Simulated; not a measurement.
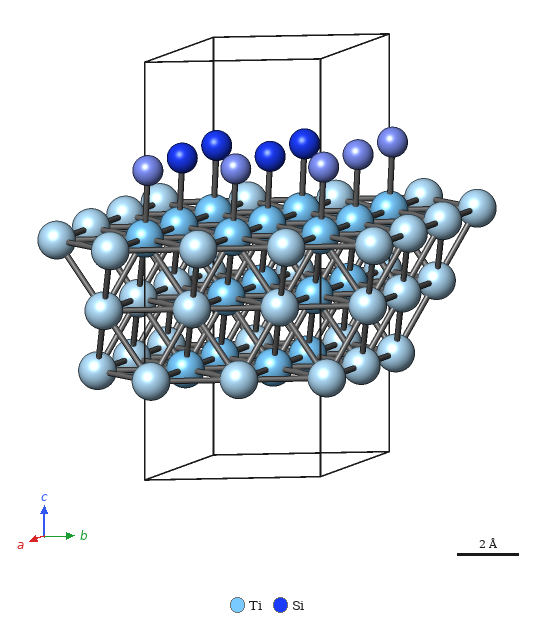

Fig. 1: The starting structure (ball-and-stick view of the 2 × 2 repeat of the cell, with the vacuum cut short, seen slightly off an axis; neighbours outside the cell are drawn fainter). An atom can appear more than once, as a periodic image. Near neighbours in the periodic cell (some may lie outside the picture): Ti has 9 Ti at 2.80 to 2.91 Å; Ti has 12 Ti at 2.80 to 2.91 Å; Ti has 1 Si at 2.52 Å and 9 Ti at 2.80 to 2.91 Å; Si has 1 Ti at 2.52 Å.

## Geometry relaxation of Ti3Si

System: Ti3Si (slab, 4 atoms in the cell).
Method: DFT PBE, scalar-relativistic, plane waves, PAW, PAW set soft_1, no spin polarisation.

The structure derives from an entry of the Crystallography Open Database. The input holds or restrains some coordinates. Forces given for the steps count only the free coordinates.

**Input file**
```yaml
crystal:
  lattice:
    - [2.9075446922, 0.0, 0.0]
    - [-1.4537723461, 2.5180075661, 0.0]
    - [0.0, 0.0, 19.9935258017]
  atoms:
    - { symbol: Ti, position: [0.6666666667, 0.3333333333, 0.2000647629] }
    - { symbol: Ti, position: [0.3333333333, 0.6666666667, 0.3124429303] }
    - { symbol: Ti, position: [0.0, 0.0, 0.4248138065] }
    - { symbol: Si, position: [0.3333333333, 0.1666666667, 0.5438662742] }
basis:
  ecutwfc: 420
kpoints:
  mp_grid: { grid: [9, 9, 1] }
hamiltonian:
  xc: pbe
  pseudopotentials: { kind: paw, paw: { folder: soft_1 } }
scf:
  occupations: { method: gaussian, width: 0.1 }
output:
  forces: true
  eigenvalues: true
relax:
  adjacent_minimum: "off"
  f_tol: 0.025
  max_steps: 16
  constraints: [{ sites: [0, 1, 2] }, { sites: [3], fix: xy }]
efield:
  axis: 3
  dipole_correction: true
  ramp_width: 0.04
```

Machine: 1 thread of Intel Xeon (Granite Rapids), 64 GiB of memory available, shared host.

Run as:
```bash
dft run input.yaml --threads 1 --pin off --max-ram 3072MiB --backend cpu --events-out ev --progress --plain --runs-dir out
```

**Log**
```
Engine: dft, x86_64-unknown-linux-gnu
Pseudopotentials: kind: paw
Pseudopotential: Ti, paw, valence charge 12, recommended cutoff 420 eV (normal), [file]
Pseudopotential: Si, paw, valence charge 4, recommended cutoff 420 eV (normal), [file]
Functional definition: PBE
  parameter kappa = 0.804
  parameter beta = 0.06672455060314922
  exchange = pbe_x(kappa = kappa, mu = beta*pi^2/3)
  correlation = pbe_c(beta = beta)
Crystal: 4 atoms, lattice volume = 146.377 Å³
Basis set: ecut = 420 eV, 2839 PW (Γ), exchange–correlation on 40×40×270 points (8 copies of the dense FFT grid, shifted against one another)
Bands: 24, of which v1, the nominal top of the filled ones, is band 20 counted from 1 (19 counted from 0)
Symmetry: 2 space group operations
Space group: Cm (ITA 8), of the structure as read, at distance tolerance 5.3e-5 Å
k-points: 25 of 81 (time reversal used)
Non-local potential: Ti, projectors of the file, l = 0: 3, l = 1: 2, l = 2: 3, l = 3: 1
Non-local potential: Si, projectors of the file, l = 0: 2, l = 1: 2, l = 2: 1
PAW form: soft (Blöchl's): semilocal exchange-correlation on the pseudo side does not see the compensation charge
PAW one-centre angular grid: Ti, 590 points (default); XC on 64 Gauss nodes
PAW one-centre angular grid: Si, 110 points (default); XC on 64 Gauss nodes
Initial density: superposition of atomic densities (neutral atoms: chi_scale 0, normalization atom)
Initial wavefunctions: pseudopotential atomic-orbital guess
Functional: x = pbe(κ = 0.804, μ = 0.2195149727645171), c = pbe(β = 0.06672455060314922)
SCF iter   1: F=—  HF=-8136.508762 eV  |F-HF|=—  |Δ(HF+E_count)|=         —  Δρ=5.65e-2  dr2=6.58e1  ethr=3.10e-3  p=-0.000 e·Å  D=-1.57e-6 V/Å  ΔV_dip=0.00 eV  dr2_dipole=1.35e-1  V_vac-E_F(+/−)=7.99/7.99 eV  ⟨swp⟩=8.4  Hψ=3092  notcnv=0
efield: sawtooth ramp at fractional position 0.8520 (placed from the atoms, in the widest stretch of the axis that holds none; the zero of the levels goes with the place), width 0.0400; the density the first Hamiltonian is built on has a dipole p = -0.000 e·Å; the dipole correction subtracts the counter field D = -1.57e-6 V/Å, which shifts the + side's vacuum level by +0.00 eV against the − side's; the planar-averaged density in the ramp window peaks in size at 6.6e-6 e/Å³
preconditioner: auto → LDOS  [metal: Δε(μ)=0.022 eV  Ē_g=3.146 eV  σ=0.100 eV  W_gap=0.12  n_scr=12 (ndim 8)  ℏωp=12.3 eV  f_vac=0.445  D(μ)=4.25/eV (n_scr^D=14)  β→1.0]
SCF iter   2: F=—  HF=-8135.660320 eV  |F-HF|=—  |Δ(HF+E_count)|=   8.48e-1  Δρ=5.11e-2  dr2=5.96e1  ethr=3.10e-3  p=-0.074 e·Å  D=-9.18e-2 V/Å  ΔV_dip=1.84 eV  dr2_dipole=1.72e-2  V_vac-E_F(+/−)=3.64/1.80 eV  ⟨swp⟩=5.1  Hψ=1820  notcnv=0
SCF iter   3: F=—  HF=-8133.035715 eV  |F-HF|=—  |Δ(HF+E_count)|=    2.62e0  Δρ=7.64e-3  dr2=6.80e-1  ethr=3.10e-3  p=0.008 e·Å  D=1.02e-2 V/Å  ΔV_dip=-0.20 eV  dr2_dipole=5.50e-1  V_vac-E_F(+/−)=5.08/5.28 eV  ⟨swp⟩=4.4  Hψ=1636  notcnv=0  defer=4
SCF iter   4: F=—  HF=-8133.027992 eV  |F-HF|=—  |Δ(HF+E_count)|=   7.72e-3  Δρ=3.49e-3  dr2=1.14e-1  ethr=1.70e-3  p=-0.008 e·Å  D=-9.78e-3 V/Å  ΔV_dip=0.20 eV  dr2_dipole=1.99e-2  V_vac-E_F(+/−)=5.20/5.01 eV  ⟨swp⟩=2.0  Hψ=882  notcnv=0  defer=3
SCF iter   5: F=—  HF=-8133.024109 eV  |F-HF|=—  |Δ(HF+E_count)|=   3.88e-3  Δρ=1.30e-3  dr2=2.54e-2  ethr=2.85e-4  p=-0.017 e·Å  D=-2.16e-2 V/Å  ΔV_dip=0.43 eV  dr2_dipole=6.92e-3  V_vac-E_F(+/−)=4.99/4.56 eV  ⟨swp⟩=2.2  Hψ=755  notcnv=0  defer=3
SCF iter   6: F=—  HF=-8133.023490 eV  |F-HF|=—  |Δ(HF+E_count)|=   6.19e-4  Δρ=5.88e-4  dr2=1.49e-3  ethr=6.36e-5  p=-0.016 e·Å  D=-1.93e-2 V/Å  ΔV_dip=0.39 eV  dr2_dipole=4.71e-5  V_vac-E_F(+/−)=4.96/4.57 eV  ⟨swp⟩=1.9  Hψ=709  notcnv=0  defer=3
SCF iter   7: F=—  HF=-8133.023440 eV  |F-HF|=—  |Δ(HF+E_count)|=   4.99e-5  Δρ=1.75e-4  dr2=2.04e-4  ethr=3.72e-6  p=-0.015 e·Å  D=-1.87e-2 V/Å  ΔV_dip=0.37 eV  dr2_dipole=1.38e-4  V_vac-E_F(+/−)=4.94/4.57 eV  ⟨swp⟩=2.3  Hψ=895  notcnv=0  defer=3
SCF iter   8: F=—  HF=-8133.023454 eV  |F-HF|=—  |Δ(HF+E_count)|=   1.40e-5  Δρ=8.84e-5  dr2=2.59e-5  ethr=5.10e-7  p=-0.016 e·Å  D=-1.95e-2 V/Å  ΔV_dip=0.39 eV  dr2_dipole=3.46e-7  V_vac-E_F(+/−)=4.94/4.55 eV  ⟨swp⟩=2.1  Hψ=778  notcnv=0  defer=3
SCF iter   9: F=-8133.023450 eV  HF=-8133.023455 eV  |F-HF|=4.16e-6  |Δ(HF+E_count)|=   9.65e-7  Δρ=3.08e-5  dr2=5.42e-6  ethr=3.91e-8  p=-0.016 e·Å  D=-1.97e-2 V/Å  ΔV_dip=0.39 eV  dr2_dipole=5.21e-7  V_vac-E_F(+/−)=4.94/4.54 eV  ⟨swp⟩=9.6  Hψ=3084  notcnv=0
WARN: efield: at this solve's end the planar-averaged density reaches 1.72e-5 e/Å³ inside the ramp window [0.8019, 0.9420] (bound 1e-5 e/Å³); the window's nearer edge stands 5.16 Å from this solve's nearest atom along the axis. Its work functions, free energy, forces, stress, dipole, levels and responses can be off, and this figure does not tell by how much. A short vacuum, a low `basis.ecutwfc` or `basis.ecutrho_ratio` and negative occupations (`scf.occupations.method`) can put density there. See the manual's quickstart, § The vacuum guard
SCF 1 converged in 9 iterations: F = -8133.023450 eV  dr2 = 5.42e-6
  greatest PAW one-centre occupation: 0.999 electrons in one spin orbital (limit 2), on the Ti atom at site 1 (counted from 0), in its partial waves of l = 0
relax step   1: F+E_penalty+E_count = -8133.02345042 eV  Δ(F+E_penalty+E_count) = +0.000e0 eV  max|allowed force component| = 5.743e-2 eV/Å  Δτ_max = 0.0000 Å  (9 SCF iters, dr2 threshold 1.56e-5 eV, accepted)
Initial density: handed on by an earlier stage of this run
Initial wavefunctions: those handed on with the density
iter 1 solved again at ethr=1.90e-5 eV; its pass at ethr=3.10e-3 eV (dr2=7.60e-3 eV) is discarded
SCF iter   1: F=—  HF=-8133.023906 eV  |F-HF|=—  |Δ(HF+E_count)|=         —  Δρ=6.88e-4  dr2=7.55e-3  ethr=1.90e-5  p=-0.016 e·Å  D=-1.97e-2 V/Å  ΔV_dip=0.39 eV  dr2_dipole=2.69e-3  V_vac-E_F(+/−)=4.93/4.54 eV  ⟨swp⟩=1.0  Hψ=1800  notcnv=0
efield: sawtooth ramp at fractional position 0.8520 (handed on by an earlier solve), width 0.0400; the density the first Hamiltonian is built on has a dipole p = -0.016 e·Å; the dipole correction subtracts the counter field D = -1.97e-2 V/Å, which shifts the + side's vacuum level by +0.39 eV against the − side's; the planar-averaged density in the ramp window peaks in size at 1.7e-5 e/Å³
preconditioner: auto → LDOS  [metal: Δε(μ)=0.005 eV  Ē_g=2.953 eV  σ=0.100 eV  W_gap=0.03  n_scr=12 (ndim 8)  ℏωp=12.3 eV  f_vac=0.454  D(μ)=5.53/eV (n_scr^D=46)  β→1.0]
SCF iter   2: F=—  HF=-8133.023749 eV  |F-HF|=—  |Δ(HF+E_count)|=   1.58e-4  Δρ=2.72e-4  dr2=3.42e-4  ethr=1.89e-5  p=-0.016 e·Å  D=-1.94e-2 V/Å  ΔV_dip=0.39 eV  dr2_dipole=8.92e-6  V_vac-E_F(+/−)=4.93/4.54 eV  ⟨swp⟩=1.1  Hψ=600  notcnv=0
SCF iter   3: F=—  HF=-8133.023739 eV  |F-HF|=—  |Δ(HF+E_count)|=   9.40e-6  Δρ=1.94e-4  dr2=1.70e-4  ethr=8.55e-7  p=-0.016 e·Å  D=-1.94e-2 V/Å  ΔV_dip=0.39 eV  dr2_dipole=4.67e-6  V_vac-E_F(+/−)=4.93/4.54 eV  ⟨swp⟩=3.0  Hψ=1088  notcnv=0
SCF iter   4: F=—  HF=-8133.023727 eV  |F-HF|=—  |Δ(HF+E_count)|=   1.19e-5  Δρ=2.55e-5  dr2=3.64e-6  ethr=4.24e-7  p=-0.016 e·Å  D=-1.95e-2 V/Å  ΔV_dip=0.39 eV  dr2_dipole=8.79e-8  V_vac-E_F(+/−)=4.93/4.54 eV  ⟨swp⟩=2.0  Hψ=739  notcnv=0
SCF iter   5: F=—  HF=-8133.023788 eV  |F-HF|=—  |Δ(HF+E_count)|=   6.06e-5  Δρ=9.14e-6  dr2=2.22e-7  ethr=9.09e-9  p=-0.016 e·Å  D=-1.95e-2 V/Å  ΔV_dip=0.39 eV  dr2_dipole=4.55e-8  V_vac-E_F(+/−)=4.93/4.54 eV  ⟨swp⟩=2.3  Hψ=853  notcnv=0
SCF iter   6: F=-8133.023788 eV  HF=-8133.023788 eV  |F-HF|=3.52e-8  |Δ(HF+E_count)|=   5.07e-8  Δρ=3.64e-6  dr2=5.65e-8  ethr=2.50e-10  p=-0.016 e·Å  D=-1.95e-2 V/Å  ΔV_dip=0.39 eV  dr2_dipole=1.70e-10  V_vac-E_F(+/−)=4.93/4.54 eV  ⟨swp⟩=6.8  Hψ=2582  notcnv=0
WARN: efield: at this solve's end the planar-averaged density reaches 1.72e-5 e/Å³ inside the ramp window [0.8019, 0.9420] (bound 1e-5 e/Å³); the window's nearer edge stands 5.15 Å from this solve's nearest atom along the axis. Its work functions, free energy, forces, stress, dipole, levels and responses can be off, and this figure does not tell by how much. A short vacuum, a low `basis.ecutwfc` or `basis.ecutrho_ratio` and negative occupations (`scf.occupations.method`) can put density there. See the manual's quickstart, § The vacuum guard
SCF 2 converged in 6 iterations: F = -8133.023788 eV  dr2 = 5.65e-8
relax step   2: F+E_penalty+E_count = -8133.02378786 eV  Δ(F+E_penalty+E_count) = -3.374e-4 eV  max|allowed force component| = 1.314e-4 eV/Å  Δτ_max = 0.0117 Å  (6 SCF iters, accepted)
```

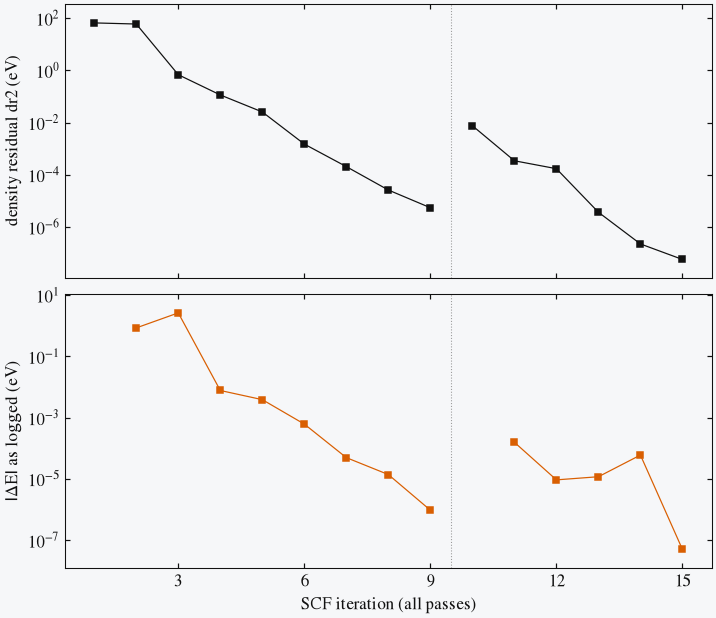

Fig. 2: Convergence of the self-consistent field: density residual dr2 and size of the energy change against the SCF iteration. The dotted lines part the SCF passes of the relaxation: geometry steps, rejected trials and re-solves on a re-selected basis. The passes take 9 and 6 iterations.

```
SCF converged after 6 iterations
Free energy (F): -8133.023788 eV
Harris-Foulkes:  -8133.023788 eV  (|F-HF|=3.52e-8)
Internal energy: -8132.996762 eV  (E = F + TS)
E sigma→0 (E₀):  -8133.010275 eV
Entropy (-TS):   -0.027025 eV (-6.756 meV/atom)
Fermi energy:    3.266478 eV
Dipole field:    D = -0.019542 V/Å  (p = -0.015808 e·Å, saw-weighted, corrected)
Work function:   Φ+ = 4.9294 eV   Φ− = 4.5385 eV
Levels:          The Fermi level and band energies are counted from a zero that moves with the ramp; work functions are not
Vacuum region:   at the solve's end the planar-averaged density reaches 1.72e-5 e/Å³ inside the ramp window [0.8019, 0.9420] (bound 1e-5 e/Å³)
--- Per-component energies (eV) ---
  E_band       = -837.705742
  E_kinetic    = 882.321602
  E_local      = -27274.639841  (includes V_loc(G=0)·N_el)
  E_nonlocal   = 204.921846
  E_hartree    = 13177.924966
  E_xc         = -403.158318
  E_vxc        = -481.623151  (∫ρ·V_xc dr)
  E_paw        = -3638.068205  (= ΣΔE_a)
  E_vpaw       = -523.983527  (= ΣTr[D̂ρ^β])
  E_aug_tail   = -0.000193  (compensation charges beyond the density's cutoff)
  E_efield     = 0.000154  (sawtooth field / dipole correction)
  E_vefield    = -0.567394  (∫n·V_field dr)
  E_ewald      = 8917.701227
  E_smearing   = -0.027025  (= −TS)
  E_closure    = 0.000000  (closes the sum)
  Σ components = -8133.023788   (vs F -8133.023788, Δ=0.00e0)
--- Forces (eV/Å), atoms counted from 1 ---
  atom   1  Ti    -0.00834208    -0.00481630     0.04954114
  atom   2  Ti     0.06975806     0.04027484    -0.42061475
  atom   3  Ti    -0.59481430    -0.34341619     0.37111129
  atom   4  Si     0.53340301     0.30796037    -0.00013145
  max |Σ_I F_I| component: 9.38e-5 eV/Å
--- Band table (eV; the first three rows and the last of 25) ---
  k-point 0: bands = ["-53.5371", "-53.3510", "-53.2526", "-30.0004", "-29.7100", "-29.5147", "-29.5112", "-29.3476", "-29.3378", "-29.3085", "-29.2585", "-29.2476", "-6.9734", "-2.3212", "-1.0508", "0.1214", "1.3470", "3.1577", "3.9334", "3.9711", "3.9757", "4.1233", "4.1306", "4.1324"]
  k-point 1: bands = ["-53.5267", "-53.3397", "-53.2459", "-29.9805", "-29.7124", "-29.5743", "-29.5271", "-29.4186", "-29.3483", "-29.3091", "-29.3045", "-29.2600", "-6.6984", "-1.9811", "-0.7352", "0.4151", "1.5345", "3.1061", "3.4479", "3.7788", "3.9296", "4.0550", "4.1880", "4.2853"]
  k-point 2: bands = ["-53.5001", "-53.3100", "-53.2296", "-29.9353", "-29.7671", "-29.6842", "-29.5664", "-29.5649", "-29.4232", "-29.3870", "-29.3170", "-29.2866", "-5.8812", "-1.0615", "0.0829", "1.1124", "1.9350", "2.6667", "2.9371", "3.3381", "3.5349", "3.8914", "4.3969", "4.4558"]
  k-point 24: bands = ["-53.4446", "-53.2412", "-53.2021", "-30.0396", "-29.9158", "-29.8426", "-29.6973", "-29.6656", "-29.5272", "-29.4902", "-29.3830", "-29.3803", "-2.0360", "-0.6878", "0.9946", "1.2684", "1.7554", "1.7880", "2.4144", "3.3697", "3.5866", "3.8057", "3.8978", "4.3825"]
--- Relaxed structure (2 steps of the walk, 2 accepted, 0 SCFs on fresh bases) ---
  F+E_penalty+E_count = -8133.02378786 eV   max|allowed force component| = 1.314e-4 eV/Å
  atoms:
    - { symbol: Ti, position: [0.6666666666999999, 0.33333333335000004, 0.2000647629] }
    - { symbol: Ti, position: [0.3333333333, 0.66666666665, 0.3124429303] }
    - { symbol: Ti, position: [0.0, 0.0, 0.4248138065] }
    - { symbol: Si, position: [0.3333333333, 0.16666666665000002, 0.5444501501473709] }
```

**Trajectory as extended XYZ (Å, eV, eV/Å), 2 frames, from step=1 to step=2**
```
4
Lattice="2.9075 0.0000 0.0000 -1.4538 2.5180 0.0000 0.0000 0.0000 19.9935" Properties=species:S:1:pos:R:3:forces:R:3 step=1 energy=-8133.02345
Ti    1.4538    0.8393    4.0000   -0.0088  -0.0051   0.0494
Ti    0.0000    1.6787    6.2468    0.0719   0.0415  -0.4244
Ti    0.0000    0.0000    8.4935   -0.6144  -0.3547   0.3167
Si    0.7269    0.4197   10.8738    0.5512   0.3183   0.0574
4
Lattice="2.9075 0.0000 0.0000 -1.4538 2.5180 0.0000 0.0000 0.0000 19.9935" Properties=species:S:1:pos:R:3:forces:R:3 step=2 energy=-8133.02379
Ti    1.4538    0.8393    4.0000   -0.0083  -0.0048   0.0495
Ti    0.0000    1.6787    6.2468    0.0698   0.0403  -0.4206
Ti    0.0000    0.0000    8.4935   -0.5948  -0.3434   0.3711
Si    0.7269    0.4197   10.8855    0.5334   0.3080  -0.0001
```

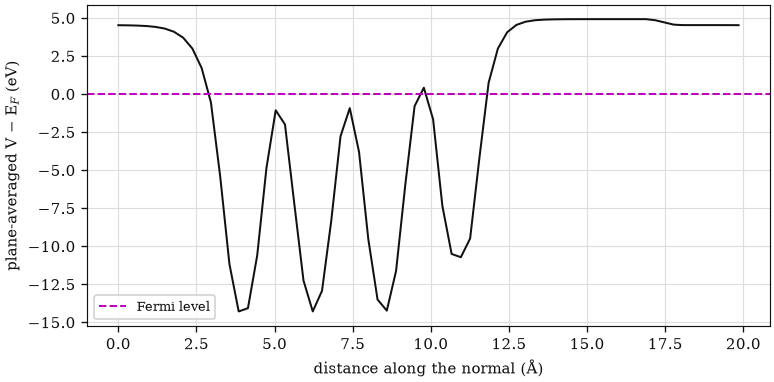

Fig. 3: Plane average of the electrostatic potential energy of an electron across the cell, from the Fermi level. The vacuum level lies 4.93 eV above the Fermi level on the upper side and 4.54 eV on the lower.

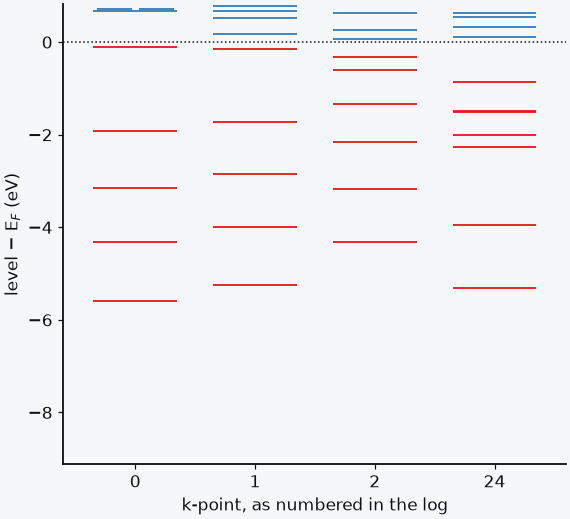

Fig. 4: Kohn–Sham levels near the Fermi level (dotted) at the few k-points that the log prints; levels within 0.02 eV of each other stand side by side. The system is metallic on the full mesh.

**Results in brief**

- outcome: converged under the restraints of the input
- electrons treated: 40
- free energy: −8133.0238 eV
- work function, top face: 4.93 eV
- work function, bottom face: 4.54 eV
- Fermi energy: 3.266 eV
- gap on the k-point mesh: none (metallic)
- final volume: 146.38 Å³
- work function (upper face): 4.93 eV
- largest force (length of the vector) at the end, held atoms and coordinates included: 0.781 eV/Å
- wall time: 9.9 s
- peak memory: 0.42 GiB

**Remarks**

Warnings of the run: the density in the vacuum is higher than it should be, so vacuum levels may be off.
